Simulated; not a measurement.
# Relaxation around an N vacancy in Al₃GaN₄

An N vacancy in Al₃GaN₄, a crystal with space group Pm: neutral, in a supercell of 95 atoms whose total spin moment was set to 1 μB. The atoms were relaxed with PBEsol.

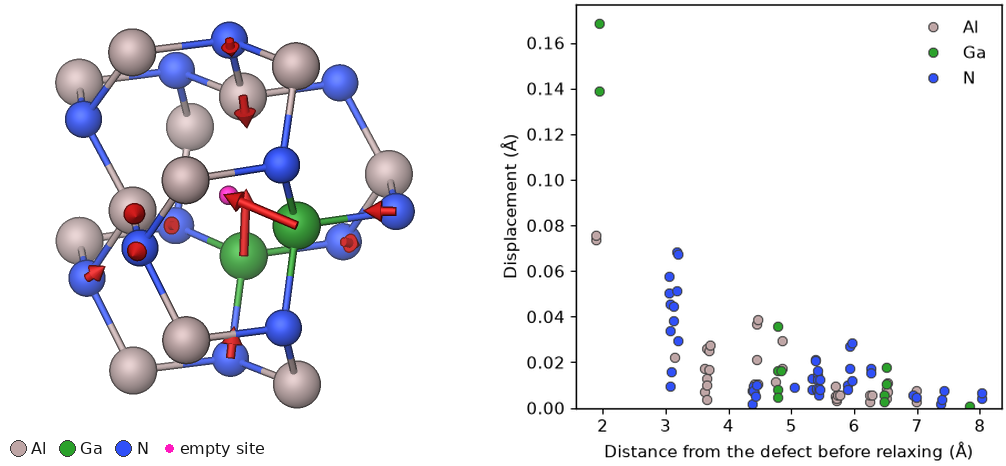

Left: the surroundings of the defect before relaxing, with arrows 9 times as long as the displacements. Right: how far each atom moves.

The nearest neighbours of the empty site are two Al and two Ga. Some of them move toward it and others away: Al from 1.88–1.90 Å to 1.83–1.92 Å; Ga from 1.93 Å to 1.79–1.85 Å. The largest displacement is 0.17 Å; beyond 4.7 Å, half the shortest distance between a defect and its periodic image, no atom moves by more than 0.04 Å.

Measured cost: 5 min on 4 threads of Arm Neoverse V1, shared host (relaxation of atoms, PBEsol, spin-polarised, Al36Ga12N47, 95 atoms, k-mesh 1×1×1, cutoff 420 eV).
